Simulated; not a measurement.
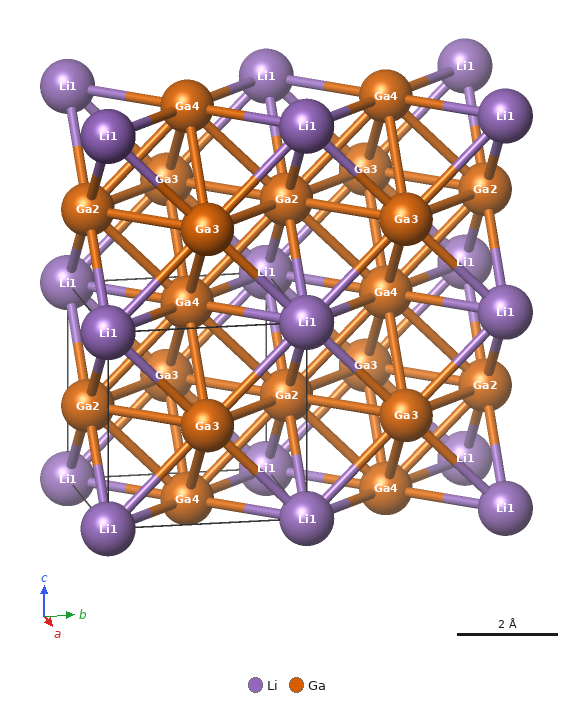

**Figure 1.** The structure (ball-and-stick view of the cell of the calculation, repeated 1 × 2 × 2, seen slightly off an axis; atoms are numbered from 1 in the order of the input). Near neighbours in the crystal (not all of them lie inside the picture): Li has 12 Ga at 2.88 Å; Ga has 8 Ga at 2.88 Å and 4 Li at 2.88 Å.

**Single-point calculation of LiGa3**

- system: LiGa3 (Pm-3m, 4 atoms in the cell)
- method: DFT r2SCAN, scalar-relativistic, plane waves, PAW, no spin polarisation

The structure derives from a Materials Project entry. Figures and captions count atoms from 1; the log counts them from 0 in places.

The input
```yaml
crystal:
  lattice:
    - [4.071548, 0.0, 0.0]
    - [0.0, 4.071548, 0.0]
    - [0.0, 0.0, 4.071548]
  atoms:
    - { symbol: Li, position: [0.0, 0.0, 0.0] }
    - { symbol: Ga, position: [0.5, 0.0, 0.5] }
    - { symbol: Ga, position: [0.0, 0.5, 0.5] }
    - { symbol: Ga, position: [0.5, 0.5, 0.0] }
basis:
  ecutwfc: 500
kpoints:
  mp_grid: { grid: [4, 4, 4] }
hamiltonian:
  xc: r2scan
scf:
  occupations: { method: gaussian, width: 0.1 }
output:
  forces: true
  stress: true
  eigenvalues: true
```

Hardware: 2 threads of Arm Neoverse V2, 24 GiB of memory available, shared host.

Run as:
```bash
dft run input.yaml --threads 2 --pin off --max-ram 5120MiB --backend cpu --events-out ev --progress --plain --runs-dir out
```

Log
```
Engine: dft, aarch64-unknown-linux-gnu
Pseudopotentials: kind: paw
Pseudopotential: Li, paw, valence charge 3, recommended cutoff 500 eV (meta_gga), Li.paw
Pseudopotential: Ga, paw, valence charge 13, recommended cutoff 500 eV (meta_gga), Ga.paw
Functional definition: r2SCAN
  parameter k0 = 0.174
  parameter k1 = 0.065
  parameter a1 = 4.9479
  exchange = r2scan_x(k0 = k0, k1 = k1, a1 = a1)
  correlation = r2scan_c
Crystal: 4 atoms, lattice volume = 67.496 Å³
Basis set: ecut = 500 eV, 1743 PW (Γ), exchange–correlation on 120×120×120 points (64 copies of the dense FFT grid, shifted against one another)
Bands: 26, of which v1, the nominal top of the filled ones, is band 21 counted from 1 (20 counted from 0)
Symmetry: 48 space group operations
Space group: Pm-3m (ITA 221), of the structure as read, at distance tolerance 4.1e-5 Å
k-points: 10 of 64
Non-local potential: Li, projectors of the file, l = 0: 3, l = 1: 2, l = 2: 1
Non-local potential: Ga, projectors of the file, l = 0: 2, l = 1: 2, l = 2: 3, l = 3: 1
PAW form: soft (Blöchl's): semilocal exchange-correlation on the pseudo side does not see the compensation charge
PAW frozen core: Ga, regenerated for the run's functional (the file was generated under x = pbe(κ = 0.804, μ = 0.2195149727645171), c = pbe(β = 0.06672455060314922))
PAW one-centre angular grid: Li, 302 points (default); XC on 327 of its mesh's 2665 points in the sphere
PAW one-centre angular grid: Ga, 590 points (default); XC on 160 Gauss nodes
Initial density: superposition of atomic densities (neutral atoms: chi_scale 0, normalization atom), corrected by the library's trained network
Initial wavefunctions: pseudopotential atomic-orbital guess
Functional: x = r2scan, c = r2scan; τ floored in thin density (d = 2e-4 eV/Å³)
SCF iter   1: F=—  HF=-11576.364593 eV  |F-HF|=—  |Δ(HF+E_count)|=         —  Δρ=9.45e-3  dr2=2.87e-2  dr2_τ=2.80e-3  ethr=1.77e-3  ⟨swp⟩=5.5  Hψ=1007  notcnv=0
preconditioner: auto → Resta (q_TF=auto, 2.521 Å⁻¹)  ε∞=4.0  [insulator: Δε(μ)=0.234 eV  Ē_g=16.569 eV  σ=0.100 eV  W_gap=0.55  n_scr=18 (ndim 8)  ℏωp=28.6 eV  f_vac=0.000  D(μ)=3.86/eV (n_scr^D=32)  ε∞_Penn≈4.0]
SCF iter   2: F=—  HF=-11576.403019 eV  |F-HF|=—  |Δ(HF+E_count)|=   3.84e-2  Δρ=2.19e-3  dr2=3.17e-3  dr2_τ=9.77e-5  ethr=6.83e-5  ⟨swp⟩=2.0  Hψ=595  notcnv=0  defer=5
SCF iter   3: F=—  HF=-11576.403668 eV  |F-HF|=—  |Δ(HF+E_count)|=   6.49e-4  Δρ=1.95e-3  dr2=2.21e-3  dr2_τ=1.22e-5  ethr=7.55e-6  ⟨swp⟩=2.0  Hψ=436  notcnv=0  defer=5
SCF iter   4: F=—  HF=-11576.404468 eV  |F-HF|=—  |Δ(HF+E_count)|=   8.00e-4  Δρ=3.84e-4  dr2=1.52e-4  dr2_τ=1.33e-6  ethr=5.27e-6  ⟨swp⟩=2.0  Hψ=310  notcnv=0  defer=5
SCF iter   5: F=—  HF=-11576.404522 eV  |F-HF|=—  |Δ(HF+E_count)|=   5.42e-5  Δρ=8.70e-5  dr2=8.07e-6  dr2_τ=4.13e-8  ethr=3.61e-7  ⟨swp⟩=2.0  Hψ=468  notcnv=0  defer=5
SCF iter   6: F=—  HF=-11576.404522 eV  |F-HF|=—  |Δ(HF+E_count)|=   4.14e-8  Δρ=1.63e-5  dr2=1.91e-7  dr2_τ=1.28e-9  ethr=1.92e-8  ⟨swp⟩=2.0  Hψ=470  notcnv=0  defer=5
SCF iter   7: F=-11576.404522 eV  HF=-11576.404522 eV  |F-HF|=4.38e-9  |Δ(HF+E_count)|=   1.30e-7  Δρ=1.82e-6  dr2=1.84e-9  dr2_τ=1.79e-11  ethr=2.38e-10  ⟨swp⟩=6.1  Hψ=1162  notcnv=0
SCF 1 converged in 7 iterations: F = -11576.404522 eV  dr2 = 1.84e-9
  greatest PAW one-centre occupation: 0.999 electrons in one spin orbital (limit 2), on the Li atom at site 0 (counted from 0), in its partial waves of l = 0
SCF converged after 7 iterations
Free energy (F): -11576.404522 eV
Harris-Foulkes:  -11576.404522 eV  (|F-HF|=4.38e-9)
Internal energy: -11576.384917 eV  (E = F + TS)
E sigma→0 (E₀):  -11576.394720 eV
Entropy (-TS):   -0.019605 eV (-4.901 meV/atom)
Fermi energy:    8.865811 eV
--- Per-component energies (eV) ---
  E_band       = -235.807650
  E_kinetic    = 365.848756
  E_local      = -5783.857817  (includes V_loc(G=0)·N_el)
  E_nonlocal   = 1239.635169
  E_hartree    = 2700.514256
  E_xc         = -198.156033
  E_vxc        = -195.176650  (∫ρ·V_xc dr)
  E_paw        = -6023.951096  (= ΣΔE_a)
  E_vpaw       = -1274.383515  (= ΣTr[D̂ρ^β])
  E_aug_tail   = -0.000214  (compensation charges beyond the density's cutoff)
  E_vtau       = 11.097378  (kinetic-family band-sum trace: ∫τ·v_τ [+ j·A + Jᵃ·Aᵃ] dr)
  E_ewald      = -3874.458728
  E_core_change = -1.959210  (= ΣΔE_core)
  E_smearing   = -0.019605  (= −TS)
  E_closure    = -0.000000  (closes the sum)
  Σ components = -11576.404522   (vs F -11576.404522, Δ=0.00e0)
--- Forces (eV/Å), atoms counted from 1 ---
  atom   1  Li    -0.00000000     0.00000000     0.00000000
  atom   2  Ga    -0.00000000    -0.00000000     0.00000000
  atom   3  Ga     0.00000000     0.00000000     0.00000000
  atom   4  Ga     0.00000000     0.00000000     0.00000000
  max |Σ_I F_I| component: 2.68e-29 eV/Å
--- Stress (GPa, compression-positive) ---
       -1.397892       0.000000       0.000000
        0.000000      -1.397892       0.000000
        0.000000       0.000000      -1.397892
  P = ⅓ Tr σ = -1.3979 GPa (-13.979 kbar)
--- Band table (eV; the first three rows and the last of 10) ---
  k-point 0: bands = ["-39.3584", "-6.8895", "-6.8734", "-6.8734", "-6.8734", "-6.7411", "-6.7411", "-6.5771", "-6.5771", "-6.5771", "-6.5097", "-6.5097", "-6.4241", "-6.3913", "-6.3913", "-6.3913", "-2.4460", "6.5924", "6.5924", "6.5924", "7.0028", "7.0028", "12.3243", "14.8490", "14.8490", "14.8490"]
  k-point 1: bands = ["-39.3583", "-6.8611", "-6.8388", "-6.8149", "-6.8149", "-6.7300", "-6.6963", "-6.5889", "-6.5832", "-6.5832", "-6.5481", "-6.5093", "-6.4658", "-6.4658", "-6.4571", "-6.3913", "-1.9034", "3.0221", "7.2405", "7.2405", "7.4383", "10.1754", "12.4665", "12.4665", "12.5781", "13.6941"]
  k-point 2: bands = ["-39.3582", "-6.8476", "-6.7739", "-6.7052", "-6.6901", "-6.6901", "-6.6379", "-6.6379", "-6.6291", "-6.6154", "-6.6018", "-6.5577", "-6.5577", "-6.5228", "-6.4986", "-6.3912", "-0.7734", "0.7473", "8.1615", "8.5874", "8.5874", "10.0491", "10.0491", "10.8073", "11.4807", "12.9645"]
  k-point 9: bands = ["-39.3578", "-6.7993", "-6.7993", "-6.7993", "-6.7739", "-6.7186", "-6.7186", "-6.7186", "-6.5638", "-6.5638", "-6.5638", "-6.5356", "-6.5356", "-6.4213", "-6.4213", "-6.4213", "3.7400", "3.7400", "3.7400", "4.1469", "5.3304", "5.3304", "5.3304", "11.4696", "20.4161", "20.4161"]
```

Summary

- outcome: converged
- space group (tolerance 0.01 Å): Pm-3m (221)
- electrons treated: 42
- free energy: −11576.4045 eV
- Fermi energy: 8.866 eV
- gap on the k-point mesh: none (metallic)
- pressure: −1.40 GPa
- largest force (length of the vector): under 0.001 eV/Å
- wall time: 1.9 s (CPU time 3.1 s)
- peak memory: 0.43 GiB
